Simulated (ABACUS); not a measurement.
## Band-structure run of Hf

Hf (Im-3m, 1 atom in the cell), computed with Kohn-Sham DFT of a periodic cell, LDA, GBRV ultrasoft 1.5 LDA, no spin polarisation (ABACUS 3.10.1).

The structure derives from an entry of the Crystallography Open Database. It belongs to a series of runs on one base structure; here: bands on the converged density.

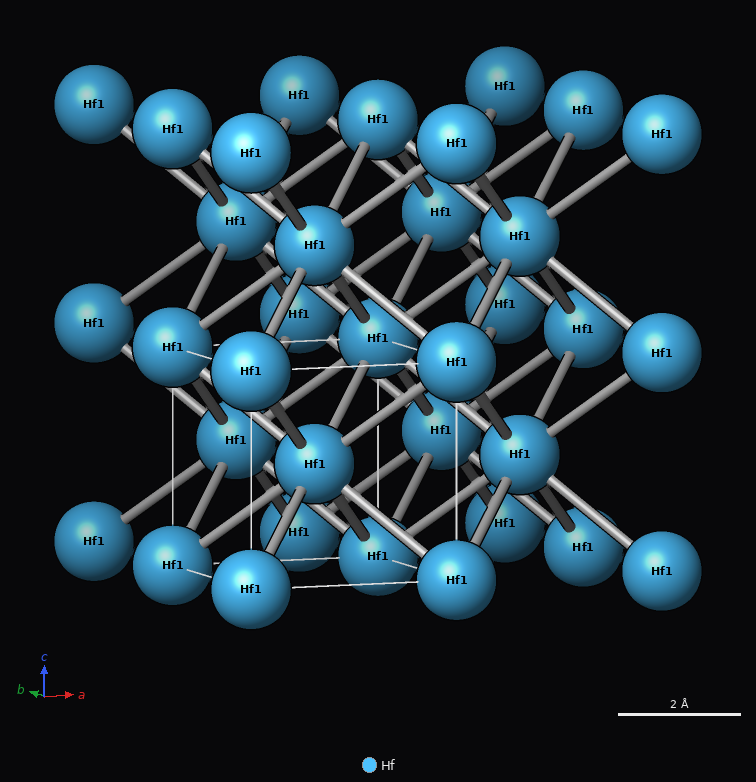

**Figure 1.** The structure as given in the input (ball-and-stick view of the cell 2 times as large as that of the calculation, set on its symmetry axes, repeated 2 × 2 × 2, seen slightly off an axis; atoms are numbered from 1 in the order of the input). Near neighbours in the crystal (not all of them lie inside the picture): Hf has 8 Hf at 3.13 Å.

### The input
```
INPUT_PARAMETERS
suffix              Hf
calculation         nscf
basis_type          pw
pseudo_dir          ./
symmetry            -1
dft_functional      pz
ecutwfc             40.0
pseudo_rcut         10
nspin               1
nbands              16
ks_solver           dav
smearing_method     fd
smearing_sigma      0.00367493
scf_thr             1e-08
scf_nmax            100
mixing_type         broyden
mixing_beta         0.7
ecutrho             320.0
init_chg            file
pw_diag_thr         1e-07
out_band            1
kpar                4
```

### File STRU
```
ATOMIC_SPECIES
Hf 178.4900 hf_lda_v1.uspp.F.UPF

LATTICE_CONSTANT
1.8897261246

LATTICE_VECTORS
1.8050000000 1.8050000000 1.8050000000
-1.8050000000 1.8050000000 1.8050000000
-1.8050000000 -1.8050000000 1.8050000000

ATOMIC_POSITIONS
Direct

Hf
0.0
1
0.0000000000 0.0000000000 0.0000000000 1 1 1
```

### File KPT
```
K_POINTS
8
Line
0.00000000 0.00000000 0.00000000 10 // G
-0.50000000 -0.50000000 -0.50000000 10 // H
0.00000000 0.00000000 -0.50000000 10 // N
0.00000000 0.00000000 0.00000000 10 // G
-0.25000000 0.25000000 -0.25000000 10 // P
-0.50000000 -0.50000000 -0.50000000 1 // H
-0.25000000 0.25000000 -0.25000000 10 // P
0.00000000 0.00000000 -0.50000000 1 // N
```

Run as:
```bash
OMP_NUM_THREADS=1 mpirun -np 4 abacus > log
```

### Output
```
ABACUS v3.10.1

               Atomic-orbital Based Ab-initio Computation at UStc

 ------------------------------------------------------------------------------------

 READING GENERAL INFORMATION
                           global_out_dir = OUT.Hf/
                           global_in_card = INPUT
                               pseudo_dir = ./
                              orbital_dir =
                                    DSIZE = 4
                                    GSIZE = 1

 READING UNITCELL INFORMATION
                                    ntype = 1
                  lattice constant (Bohr) = 1.88973
              lattice constant (Angstrom) = 1

 READING ATOM TYPE 1
                               atom label = Hf
                      L=0, number of zeta = 1
                      L=1, number of zeta = 1
                      L=2, number of zeta = 1
             number of atom for this type = 1

                        TOTAL ATOM NUMBER = 1
DIRECT COORDINATES
    atom                   x                   y                   z     mag                  vx                  vy                  vz
taud_Hf1            0.0000000000        0.0000000000        0.0000000000  0.0000        0.0000000000        0.0000000000        0.0000000000

                          Volume (Bohr^3) = 158.741
                             Volume (A^3) = 23.5229

 Lattice vectors: (Cartesian coordinate: in unit of a_0)
               +1.805              +1.805              +1.805
               -1.805              +1.805              +1.805
               -1.805              -1.805              +1.805
 Reciprocal vectors: (Cartesian coordinate: in unit of 2 pi/a_0)
            +0.277008                  -0           +0.277008
            -0.277008           +0.277008                  -0
                   +0           -0.277008           +0.277008
 The esolver type has been set to : ksdft_pw

                PAO radial cut off (Bohr) = 10

 Read in pseudopotential file is hf_lda_v1.uspp.F.UPF
                     pseudopotential type = US
          exchange-correlation functional = PZ
                 nonlocal core correction = 1
                        valence electrons = 12
                                     lmax = 3
                           number of zeta = 5
                     number of projectors = 8
                           L of projector = 0
                           L of projector = 0
                           L of projector = 0
                           L of projector = 1
                           L of projector = 1
                           L of projector = 2
                           L of projector = 2
                           L of projector = 3
     initial pseudo atomic orbital number = 13

 SETUP THE ELECTRONS NUMBER
            electron number of element Hf = 12
      total electron number of element Hf = 12
            AUTOSET number of electrons:  = 12
                           occupied bands = 6
                                   NBANDS = 16
                                   NLOCAL = 9

%%%%%%%%%%%%%%%%%%%%%%%%%%%%%%%%%%%%%%%%%%%%%%%%%%%%%%%%%%%%%%%%%%%%%%%%%%%%%%%%%%%%%%%%%%%%%%%%%%%%%%%%%%
 Warning: the number of valence electrons in pseudopotential > 4 for Hf: [Xe] 4f14 5d2 6s2
 Pseudopotentials with additional electrons can yield (more) accurate outcomes, but may be less efficient.
 If you're confident that your chosen pseudopotential is appropriate, you can safely ignore this warning.
%%%%%%%%%%%%%%%%%%%%%%%%%%%%%%%%%%%%%%%%%%%%%%%%%%%%%%%%%%%%%%%%%%%%%%%%%%%%%%%%%%%%%%%%%%%%%%%%%%%%%%%%%%

 SETUP THE PLANE WAVE BASIS
 energy cutoff for charge/potential (unit:Ry) = 160
            fft grid for charge/potential = [ 24, 24, 24 ]
                        fft grid division = [ 1, 1, 1 ]
        big fft grid for charge/potential = [ 36, 36, 36 ]
                                     nbxx = 46656
                                     nrxx = 13824

 SETUP PLANE WAVES FOR CHARGE/POTENTIAL
                    number of plane waves = 5425
                         number of sticks = 411

 PARALLEL PW FOR CHARGE/POTENTIAL
     PROC   COLUMNS(POT)             PW
        1            411           5425
 --------------- sum -------------------
        1            411           5425
                            number of |g| = 88
                                  max |g| = 14.2725
                                  min |g| = 0

 energy cutoff for dense charge/potential (unit:Ry) = 320
      fft grid for dense charge/potential = [ 36, 36, 36 ]
                                     nrxx = 46656

 SETUP PLANE WAVES FOR dense CHARGE/POTENTIAL
                    number of plane waves = 15395
                         number of sticks = 841

 PARALLEL PW FOR dense CHARGE/POTENTIAL
     PROC   COLUMNS(POT)             PW
        1            841          15395
 --------------- sum -------------------
        1            841          15395
                            number of |g| = 175
                                  max |g| = 28.8518
                                  min |g| = 0

----------- Double Check Mixing Parameters Begin ------------
mixing_type: broyden
mixing_beta: 0.7
mixing_gg0: 1
mixing_gg0_min: 0.1
mixing_ndim: 8
----------- Double Check Mixing Parameters End ------------

 SETUP K-POINTS
                                    nspin = 1
                                   nkstot = 62
K-POINTS DIRECT COORDINATES
 KPOINTS    DIRECT_X    DIRECT_Y    DIRECT_Z  WEIGHT
       1  0.00000000  0.00000000  0.00000000  1.0000
       2 -0.05000000 -0.05000000 -0.05000000  1.0000
       3 -0.10000000 -0.10000000 -0.10000000  1.0000
       4 -0.15000000 -0.15000000 -0.15000000  1.0000
       5 -0.20000000 -0.20000000 -0.20000000  1.0000
       6 -0.25000000 -0.25000000 -0.25000000  1.0000
       7 -0.30000000 -0.30000000 -0.30000000  1.0000
       8 -0.35000000 -0.35000000 -0.35000000  1.0000
       9 -0.40000000 -0.40000000 -0.40000000  1.0000
      10 -0.45000000 -0.45000000 -0.45000000  1.0000
      11 -0.50000000 -0.50000000 -0.50000000  1.0000
      12 -0.45000000 -0.45000000 -0.50000000  1.0000
      13 -0.40000000 -0.40000000 -0.50000000  1.0000
      14 -0.35000000 -0.35000000 -0.50000000  1.0000
      15 -0.30000000 -0.30000000 -0.50000000  1.0000
      16 -0.25000000 -0.25000000 -0.50000000  1.0000
      17 -0.20000000 -0.20000000 -0.50000000  1.0000
      18 -0.15000000 -0.15000000 -0.50000000  1.0000
      19 -0.10000000 -0.10000000 -0.50000000  1.0000
      20 -0.05000000 -0.05000000 -0.50000000  1.0000
      21  0.00000000  0.00000000 -0.50000000  1.0000
      22  0.00000000  0.00000000 -0.45000000  1.0000
      23  0.00000000  0.00000000 -0.40000000  1.0000
      24  0.00000000  0.00000000 -0.35000000  1.0000
      25  0.00000000  0.00000000 -0.30000000  1.0000
      26  0.00000000  0.00000000 -0.25000000  1.0000
      27  0.00000000  0.00000000 -0.20000000  1.0000
      28  0.00000000  0.00000000 -0.15000000  1.0000
      29  0.00000000  0.00000000 -0.10000000  1.0000
      30  0.00000000  0.00000000 -0.05000000  1.0000
[... 32 further k points ...]

           k-point number in this process = 16
       minimum distributed K point number = 15

[... K-POINTS CARTESIAN COORDINATES: 16 rows ...]

[... K-POINTS DIRECT COORDINATES: 16 rows ...]

 SETUP PLANE WAVES FOR WAVE FUNCTIONS
     energy cutoff for wavefunc (unit:Ry) = 40
              fft grid for wave functions = [ 24, 24, 24 ]
                    number of plane waves = 959
                         number of sticks = 129

 PARALLEL PW FOR WAVE FUNCTIONS
     PROC   COLUMNS(POT)             PW
        1            129            959
 --------------- sum -------------------
        1            129            959

 SETUP NONLOCAL PSEUDOPOTENTIALS IN PLANE WAVE BASIS
 Hf non-local projectors:
 projector 1 L=0
 projector 2 L=0
 projector 3 L=0
 projector 4 L=1
 projector 5 L=1
 projector 6 L=2
 projector 7 L=2
 projector 8 L=3
      TOTAL NUMBER OF NONLOCAL PROJECTORS = 26

 Init Non-Local PseudoPotential table :
 Init Non-Local-Pseudopotential done.

                                     npwx = 688

 Make real space PAO into reciprocal space.
       max mesh points in Pseudopotential = 743
     dq(describe PAO in reciprocal space) = 0.01
                                    max q = 763

 number of pseudo atomic orbitals for Hf is 5
WARNING: norm of atomic wavefunction # 3 of atomic type Hf is 0.999998, renormalized
WARNING: norm of atomic wavefunction # 4 of atomic type Hf is 0.999899, renormalized

 -------------------------------------------
 NONSELF-CONSISTENT
 -------------------------------------------
                                 init_chg = file
 try to read charge from file
 Read in the charge density: OUT.Hf//Hf-CHARGE-DENSITY.restart

 PW ALGORITHM --------------- ION=   1  ELEC=   1--------------------------------
 k(1/62) Iter steps (avg)=12 threshold=1e-07
 k(2/62) Iter steps (avg)=13 threshold=1e-07
 k(3/62) Iter steps (avg)=9 threshold=1e-07
 k(4/62) Iter steps (avg)=8 threshold=1e-07
 k(5/62) Iter steps (avg)=9 threshold=1e-07
 k(6/62) Iter steps (avg)=9 threshold=1e-07
 k(7/62) Iter steps (avg)=11 threshold=1e-07
 k(8/62) Iter steps (avg)=11 threshold=1e-07
 k(9/62) Iter steps (avg)=10 threshold=1e-07
 k(10/62) Iter steps (avg)=9 threshold=1e-07
 k(11/62) Iter steps (avg)=9 threshold=1e-07
 k(12/62) Iter steps (avg)=9 threshold=1e-07
 k(13/62) Iter steps (avg)=9 threshold=1e-07
 k(14/62) Iter steps (avg)=9 threshold=1e-07
 k(15/62) Iter steps (avg)=10 threshold=1e-07
 k(16/62) Iter steps (avg)=9 threshold=1e-07
[... levels at 16 k points of this process ...]

 Density error is 0.00000000000
                          Error Threshold = 1.00000000000e-07
----------------------------------------------------------
     Energy           Rydberg                 eV
----------------------------------------------------------
 E_KohnSham     -158.6167462928      -2158.0915478024
 E_KS(sigma->0) -158.6165625715      -2158.0890481464
 E_Harris       -158.6167462928      -2158.0915478024
 E_band         -11.2466897117       -153.0190637176
 E_one_elec     -20.8755695766       -284.0266952375
 E_Hartree      14.2847683656        194.3542443825
 E_xc           -75.2069863486       -1023.2435437487
 E_Ewald        -76.8185912907       -1045.1705538867
 E_entropy(-TS) -0.0003674425        -0.0049993121
 E_descf        0.0000000000         0.0000000000
 E_exx          0.0000000000         0.0000000000
 E_Fermi        0.9817931046         13.3579804798
----------------------------------------------------------

 charge density convergence is achieved
 final etot is -2158.0915478 eV
 EFERMI = 13.357980480 eV

 STATE ENERGY(eV) AND OCCUPATIONS    NSPIN == 1
 1/16 kpoint (Cartesian) = 0.0000 0.0000 0.0000 (675 pws)
       1       -48.3500      0.0322581
       2       -16.6539      0.0322581
       3       -16.6539      0.0322581
       4       -16.6539      0.0322581
       5        6.42593      0.0322581
       6        14.6980    7.40307e-14
       7        14.6980    7.40306e-14
       8        14.6980    7.40306e-14
       9        17.3492    6.94057e-37
      10        17.3492    6.94056e-37
      11        26.3102        0.00000
      12        26.3102        0.00000
      13        26.3102        0.00000
      14        35.4931        0.00000
      15        35.4931        0.00000
      16        36.2056        0.00000

 2/16 kpoint (Cartesian) = 0.0000 0.0000 -0.027701 (667 pws)
       1       -48.3474      0.0322581
       2       -16.6780      0.0322581
       3       -16.6654      0.0322581
       4       -16.6654      0.0322581
       5        6.60137      0.0322581
       6        14.6633    1.48214e-13
       7        14.6633    1.48214e-13
       8        14.7840    1.32443e-14
       9        17.0411    3.29440e-34
      10        17.4524    8.80534e-38
      11        26.6297        0.00000
      12        26.6297        0.00000
      13        26.6383        0.00000
      14        32.8953        0.00000
      15        35.7540        0.00000
      16        35.9716        0.00000

 3/16 kpoint (Cartesian) = 0.0000 0.0000 -0.055402 (663 pws)
       1       -48.3398      0.0322581
       2       -16.7456      0.0322581
       3       -16.6990      0.0322581
       4       -16.6990      0.0322581
       5        7.11136      0.0322581
       6        14.5940    5.92041e-13
       7        14.5940    5.92041e-13
       8        15.0394    8.01251e-17
       9        16.2611    1.96161e-27
      10        17.7306    3.37934e-40
      11        27.4572        0.00000
      12        27.5365        0.00000
      13        27.5365        0.00000
      14        30.0015        0.00000
      15        35.2175        0.00000
      16        35.2175        0.00000

 4/16 kpoint (Cartesian) = 0.0000 0.0000 -0.083102 (675 pws)
       1       -48.3282      0.0322581
       2       -16.8400      0.0322581
       3       -16.7523      0.0322581
       4       -16.7523      0.0322581
       5        7.90747      0.0322581
       6        14.5701    9.55908e-13
       7        14.5701    9.55908e-13
       8        15.2653    8.75023e-19
       9        15.4558    1.93768e-20
      10        18.0679    3.97156e-43
      11        27.5439        0.00000
      12        28.4673        0.00000
      13        28.8682        0.00000
      14        28.8682        0.00000
      15        33.9730        0.00000
      16        33.9730        0.00000

 5/16 kpoint (Cartesian) = 0.0000 0.0000 -0.11080 (683 pws)
       1       -48.3141      0.0322581
       2       -16.9397      0.0322581
       3       -16.8203      0.0322581
       4       -16.8203      0.0322581
       5        8.90738      0.0322581
       6        14.2386    7.23626e-10
       7        14.6727    1.22760e-13
       8        14.6727    1.22760e-13
       9        16.0175    2.56032e-25
      10        18.2106    2.28802e-44
      11        25.9234        0.00000
      12        29.4636        0.00000
      13        30.0240        0.00000
      14        30.0240        0.00000
      15        32.8847        0.00000
      16        32.8847        0.00000

 6/16 kpoint (Cartesian) = 0.0000 0.0000 -0.13850 (671 pws)
       1       -48.2989      0.0322581
       2       -17.0264      0.0322581
       3       -16.8961      0.0322581
       4       -16.8961      0.0322581
       5        9.97797      0.0322581
       6        13.2848      0.0261953
       7        14.9615    3.80744e-16
       8        14.9615    3.80744e-16
       9        16.6996    3.04724e-31
      10        17.9114    9.07524e-42
      11        25.4918        0.00000
      12        29.1814        0.00000
      13        29.1814        0.00000
      14        30.3635        0.00000
      15        33.8879        0.00000
      16        33.8879        0.00000

[... levels at 10 further k points ...]

 --------------------------------------------
 !FINAL_ETOT_IS -2158.091547802402 eV
 --------------------------------------------

 Output bands in file: OUT.Hf/BANDS_1.dat
```

### Standard output
```
ABACUS v3.10.1

               Atomic-orbital Based Ab-initio Computation at UStc

%%%%%%%%%%%%%%%%%%%%%%%%%%%%%%%%%%%%%%%%%%%%%%%%%%%%%%%%%%%%%%%%%%%%%%%%%%%%%%%%%%%%%%%%%%%%%%%%%%%%%%%%%
 Warning: the number of valence electrons in pseudopotential > 4 for Hf: [Xe] 4f14 5d2 6s2
 Pseudopotentials with additional electrons can yield (more) accurate outcomes, but may be less efficient.
 If you're confident that your chosen pseudopotential is appropriate, you can safely ignore this warning.
%%%%%%%%%%%%%%%%%%%%%%%%%%%%%%%%%%%%%%%%%%%%%%%%%%%%%%%%%%%%%%%%%%%%%%%%%%%%%%%%%%%%%%%%%%%%%%%%%%%%%%%%%

 UNIFORM GRID DIM        : 24 * 24 * 24
 UNIFORM GRID DIM(BIG)   : 36 * 36 * 36
 UNIFORM GRID DIM(DENSE) : 36 * 36 * 36
 ---------------------------------------------------------
 ---------------------------------------------------------
 SPIN    KPOINTS         PROCESSORS  THREADS
 1       62              4           4
 ---------------------------------------------------------
 Use plane wave basis
 ---------------------------------------------------------
 ELEMENT NATOM       XC
 Hf      1
 ---------------------------------------------------------
 Initial plane wave basis and FFT box
 ---------------------------------------------------------
 -------------------------------------------
 NONSELF-CONSISTENT :
 -------------------------------------------
 START CHARGE      : file
 ITER       ETOT/eV          EDIFF/eV         DRHO     TIME/s
 DA1     -2.15809155e+03   0.00000000e+00   0.0000e+00   0.30
```

### Key numbers

```json
{"quantity": "outcome", "value": "converged"}
{"quantity": "space group (tolerance 0.01 Å)", "value": "Im-3m (229)"}
{"quantity": "electrons treated", "value": "12"}
{"quantity": "Fermi energy of the self-consistent step", "value": "13.276 eV"}
{"quantity": "hardware", "value": "4 threads of AMD EPYC (Zen 5), 16 GiB of memory available, shared host"}
{"quantity": "wall time", "value": "1.2 s (CPU time 4.7 s)"}
{"quantity": "peak memory", "value": "0.6 GiB"}
```

### Notes

Spin–orbit coupling is left out, which matters for Hf.
